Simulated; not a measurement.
Single-point calculation, with input and output: GaSb

The run: single-point calculation of GaSb (I-4m2, 4 atoms in the cell). Method and program: DFT, PBE, plane waves, norm-conserving potentials, no spin polarisation.

The structure derives from a Materials Project entry. Figures and captions count atoms from 1; the log counts them from 0 in places.

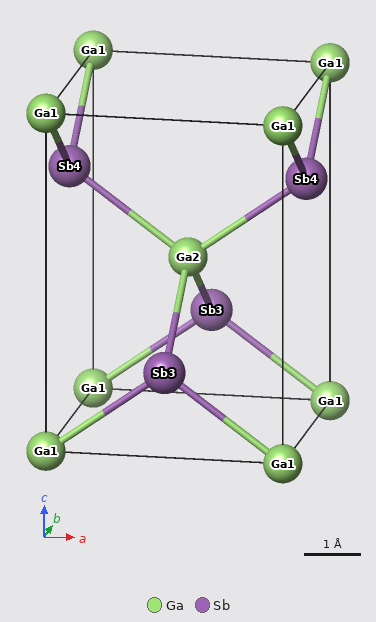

**Figure 1.** The structure as given in the input (ball-and-stick view of the cell of the calculation, seen slightly off an axis; atoms are numbered from 1 in the order of the input). Near neighbours in the crystal (not all of them lie inside the picture): Ga has 4 Sb at 2.70 Å; Sb has 4 Ga at 2.70 Å.

**Input**
```yaml
crystal:
  lattice:
    - [3.0889731655, 3.0889731655, 0.0]
    - [-3.0889731655, 3.0889731655, 0.0]
    - [0.0, 0.0, 6.339796993]
  atoms:
    - { symbol: Ga, position: [0.0, 0.0, 0.0] }
    - { symbol: Ga, position: [0.5, 0.5, 0.5] }
    - { symbol: Sb, position: [0.5, 0.0, 0.25] }
    - { symbol: Sb, position: [0.0, 0.5, 0.75] }
basis:
  ecutwfc: 420
  ecutrho_ratio: 8
kpoints:
  mp_grid: { grid: [12, 12, 8] }
hamiltonian:
  xc: pbe
  pseudopotentials: { kind: nc, accuracy: standard }
scf:
  occupations: { method: gaussian, width: 0.1 }
output:
  forces: true
  eigenvalues: true
  stress: true
```

Hardware: 1 thread of Arm Neoverse V1, 24 GiB of memory available, shared host.

Launched with:
```bash
dft run input.yaml --threads 1 --pin off --max-ram 2560MiB --backend cpu --events-out ev --progress --plain --runs-dir out
```

**The program's output**
```
Warning: basis.ecutwfc = 420 eV is below the records' recommended 1088.45545 eV, and the density's cutoff is lower with it unless basis.ecutrho_ratio is high enough to keep the records' density cutoff: compare with a run at a higher cutoff
Warning: basis.ecutrho_ratio = 8 (ecutrho = 3360 eV) is below the records' recommended 4353.821799 eV
Engine: dft, aarch64-unknown-linux-gnu
Pseudopotentials: kind: nc
Pseudopotential: Ga, nc, valence charge 13, recommended cutoff 1088.45545 eV (normal), Ga.nc.paw (PseudoDojo's, or run here from an input of PseudoDojo's; its table is named by hamiltonian.pseudopotentials.accuracy)
Pseudopotential: Sb, nc, valence charge 15, recommended cutoff 1088.45545 eV (normal), Sb.nc.paw (PseudoDojo's, or run here from an input of PseudoDojo's; its table is named by hamiltonian.pseudopotentials.accuracy)
Functional definition: PBE
  parameter kappa = 0.804
  parameter beta = 0.06672455060314922
  exchange = pbe_x(kappa = kappa, mu = beta*pi^2/3)
  correlation = pbe_c(beta = beta)
Crystal: 4 atoms, lattice volume = 120.986 Å³
Basis set: ecut = 420 eV, 2389 PW (Γ), exchange–correlation on 90×90×120 points (8 copies of the dense FFT grid, shifted against one another)
Bands: 34, of which v1, the nominal top of the filled ones, is band 28 counted from 1 (27 counted from 0)
Symmetry: 16 space group operations
Space group: I-4m2 (ITA 119), of the structure as read, at distance tolerance 4.9e-5 Å
k-points: 140 of 1152 (time reversal used)
Non-local potential: Ga, projectors of the file, l = 0: 2, l = 1: 2, l = 2: 2
Non-local potential: Sb, projectors of the file, l = 0: 2, l = 1: 2, l = 2: 2, l = 3: 2
Initial density: superposition of atomic densities (chi_scale 0.1, normalization cell, long waves kept (reshape's long-wave potential 0.00 eV rms))
Initial wavefunctions: pseudopotential atomic-orbital guess
Functional: x = pbe(κ = 0.804, μ = 0.2195149727645171), c = pbe(β = 0.06672455060314922)
SCF iter   1: F=—  HF=-8810.374445 eV  |F-HF|=—  |Δ(HF+E_count)|=         —  Δρ=5.57e-1  dr2=1.18e2  ethr=3.10e-3  ⟨swp⟩=4.6  Hψ=20748  notcnv=0
preconditioner: auto → Kerker (q_TF=auto, 2.400 Å⁻¹)  [metal: Δε(μ)=0.021 eV  Ē_g=15.178 eV  σ=0.100 eV  W_gap=0.12  n_scr=28 (ndim 8)  ℏωp=25.3 eV  f_vac=0.014  D(μ)=0.15/eV (n_scr^D=0)]
SCF iter   2: F=—  HF=-8761.117827 eV  |F-HF|=—  |Δ(HF+E_count)|=    4.93e1  Δρ=2.65e-1  dr2=2.26e1  ethr=3.10e-3  ⟨swp⟩=3.0  Hψ=13520  notcnv=0  defer=240
SCF iter   3: F=—  HF=-8748.383936 eV  |F-HF|=—  |Δ(HF+E_count)|=    1.27e1  Δρ=3.01e-2  dr2=2.29e-1  ethr=3.10e-3  ⟨swp⟩=3.0  Hψ=10937  notcnv=0  defer=240
SCF iter   4: F=—  HF=-8748.255293 eV  |F-HF|=—  |Δ(HF+E_count)|=   1.29e-1  Δρ=4.57e-3  dr2=7.99e-3  ethr=4.09e-4  ⟨swp⟩=2.8  Hψ=10118  notcnv=0  defer=240
SCF iter   5: F=—  HF=-8748.258513 eV  |F-HF|=—  |Δ(HF+E_count)|=   3.22e-3  Δρ=7.31e-4  dr2=1.35e-3  ethr=1.43e-5  ⟨swp⟩=2.1  Hψ=5617  notcnv=0  defer=240
SCF iter   6: F=—  HF=-8748.259796 eV  |F-HF|=—  |Δ(HF+E_count)|=   1.28e-3  Δρ=2.89e-4  dr2=1.63e-4  ethr=2.41e-6  ⟨swp⟩=2.0  Hψ=5642  notcnv=0  defer=240
SCF iter   7: F=—  HF=-8748.259965 eV  |F-HF|=—  |Δ(HF+E_count)|=   1.70e-4  Δρ=6.18e-5  dr2=4.37e-6  ethr=2.91e-7  ⟨swp⟩=2.0  Hψ=5645  notcnv=0  defer=240
SCF iter   8: F=—  HF=-8748.259954 eV  |F-HF|=—  |Δ(HF+E_count)|=   1.14e-5  Δρ=1.07e-5  dr2=9.77e-8  ethr=1.79e-10  ⟨swp⟩=11.4  Hψ=27550  notcnv=0
SCF iter   9: F=-8748.259954 eV  HF=-8748.259954 eV  |F-HF|=3.76e-9  |Δ(HF+E_count)|=   5.91e-8  Δρ=1.58e-6  dr2=2.06e-9  ethr=1.74e-10  ⟨swp⟩=2.4  Hψ=16365  notcnv=0
SCF 1 converged in 9 iterations: F = -8748.259954 eV  dr2 = 2.06e-9
SCF converged after 9 iterations
Free energy (F): -8748.259954 eV
Harris-Foulkes:  -8748.259954 eV  (|F-HF|=3.76e-9)
Internal energy: -8748.258391 eV  (E = F + TS)
E sigma→0 (E₀):  -8748.259172 eV
Entropy (-TS):   -0.001563 eV (-0.391 meV/atom)
Fermi energy:    7.678793 eV
--- Per-component energies (eV) ---
  E_band       = -528.765055
  E_kinetic    = 5339.805380
  E_local      = -5818.216211  (includes V_loc(G=0)·N_el)
  E_nonlocal   = -3565.623736
  E_hartree    = 2449.966817
  E_xc         = -2256.651839
  E_vxc        = -1384.661720  (∫ρ·V_xc dr)
  E_ewald      = -4897.538801
  E_smearing   = -0.001563  (= −TS)
  E_closure    = -0.000000  (closes the sum)
  Σ components = -8748.259954   (vs F -8748.259954, Δ=0.00e0)
--- Forces (eV/Å), atoms counted from 1 ---
  atom   1  Ga     0.00000000    -0.00000000     0.00000000
  atom   2  Ga    -0.00000000    -0.00000000     0.00000000
  atom   3  Sb    -0.00000000     0.00000000     0.00000000
  atom   4  Sb    -0.00000000     0.00000000     0.00000000
  max |Σ_I F_I| component: 1.04e-16 eV/Å
--- Stress (GPa, compression-positive) ---
       -2.743916       0.000000      -0.000000
        0.000000      -2.743916      -0.000000
        0.000000       0.000000      -4.168542
  P = ⅓ Tr σ = -3.2188 GPa (-32.188 kbar)
--- Band table (eV; the first three rows and the last of 140) ---
  k-point 0: bands = ["-21.1795", "-21.1795", "-20.8267", "-20.8164", "-20.7980", "-20.6406", "-20.6187", "-20.4686", "-20.1064", "-20.1064", "-9.0269", "-9.0269", "-8.6517", "-8.5157", "-8.5118", "-8.4064", "-8.3826", "-8.2281", "-7.5756", "-7.5756", "-3.7022", "-1.5333", "0.5942", "5.4381", "5.4381", "6.1341", "7.6384", "7.7813", "7.7813", "8.7970", "9.4249", "10.5673", "10.5673", "10.6838"]
  k-point 1: bands = ["-20.8861", "-20.8861", "-20.6104", "-20.5739", "-20.5430", "-20.5350", "-20.4625", "-20.3658", "-20.0285", "-20.0285", "-8.5794", "-8.5794", "-8.3679", "-8.3107", "-8.2132", "-8.1545", "-8.0961", "-8.0276", "-7.4566", "-7.4566", "-3.6538", "-1.7236", "0.8524", "5.4951", "5.4951", "5.6654", "7.6039", "7.6039", "8.0815", "8.8121", "9.5283", "10.5461", "10.8364", "10.8364"]
  k-point 2: bands = ["-20.8068", "-20.5864", "-20.5595", "-20.4922", "-20.4922", "-20.4247", "-20.4124", "-20.3827", "-20.1370", "-20.1370", "-8.4530", "-8.3319", "-8.2224", "-8.0960", "-8.0929", "-8.0663", "-8.0663", "-8.0426", "-7.6798", "-7.6798", "-3.5103", "-2.1294", "1.4556", "4.8208", "5.6611", "5.6611", "7.1969", "7.1969", "8.7647", "8.8448", "9.7557", "10.2373", "11.4659", "11.4659"]
  k-point 139: bands = ["-20.8172", "-20.8172", "-20.7661", "-20.7661", "-20.5095", "-20.5095", "-20.4809", "-20.4809", "-20.3838", "-20.3838", "-8.6463", "-8.6463", "-8.5402", "-8.5402", "-8.2008", "-8.2008", "-8.1100", "-8.1100", "-8.0666", "-8.0666", "-1.4406", "-1.4406", "0.7609", "0.7609", "4.6968", "4.6968", "4.8961", "4.8961", "10.6776", "10.6776", "11.6725", "11.6725", "12.3503", "12.3503"]
```

**Key numbers**

| quantity | value |
| --- | --- |
| outcome | converged |
| space group (tolerance 0.01 Å) | I-4m2 (119) |
| electrons treated | 56 |
| free energy | −8748.2600 eV |
| Fermi energy | 7.679 eV |
| gap on the k-point mesh | none (metallic) |
| pressure | −3.22 GPa |
| largest force (length of the vector) | under 0.001 eV/Å |
| wall time | 74 s |
| peak memory | 0.55 GiB |

Settings chosen away from the usual ones: basis.ecutrho_ratio set to 8; hamiltonian.pseudopotentials set to {"kind": "nc", "accuracy": "standard"}. These settings are looser than, or depart from, a standard set-up, so the numbers are not reference values for this system. The program warns: the cutoff is below the recommended one.
